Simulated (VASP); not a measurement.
# Density of states of ZrO₂

ZrO₂ in the cubic space group Fm3̄m, with a = 5.070 Å. Calculated in VASP with the r²SCAN functional (7 × 7 × 7 k-points). Zero is the top of the valence band.

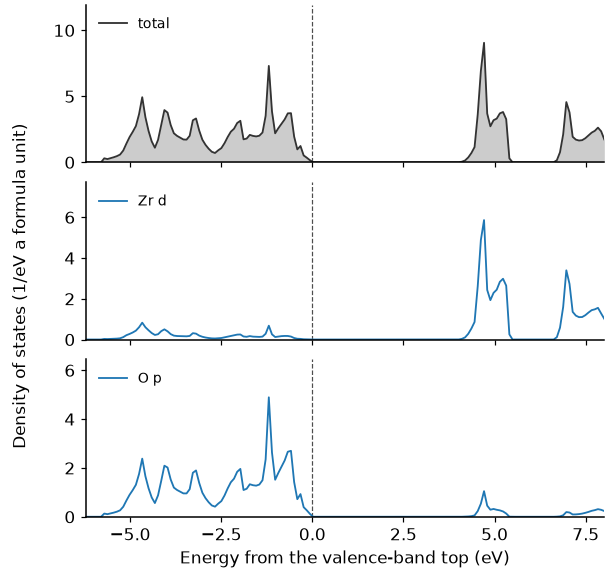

## Questions

1. How wide is the gap?
2. Which orbitals make up the uppermost eV of the valence band?
3. And the first eV of empty states?

## Answers

1. 4.00 eV on this mesh, 3.91 eV along a band path.
2. Mostly O p (about 70 %).
3. Mostly Zr d (about 70 %).

r²SCAN as a rule gives too small a gap, so the measured one is probably larger. Shares are parts of the total, and like the curves by orbital they count only what lies inside spheres round the atoms. Pure ZrO₂ takes this form only at high temperature.

Measured cost: 32 s on 4 MPI ranks of AMD EPYC 7R43 (Zen 3), shared host (VASP, SCF and DOS, r2SCAN, ZrO2, 3 atoms, k-mesh 7×7×7, cutoff 520 eV).
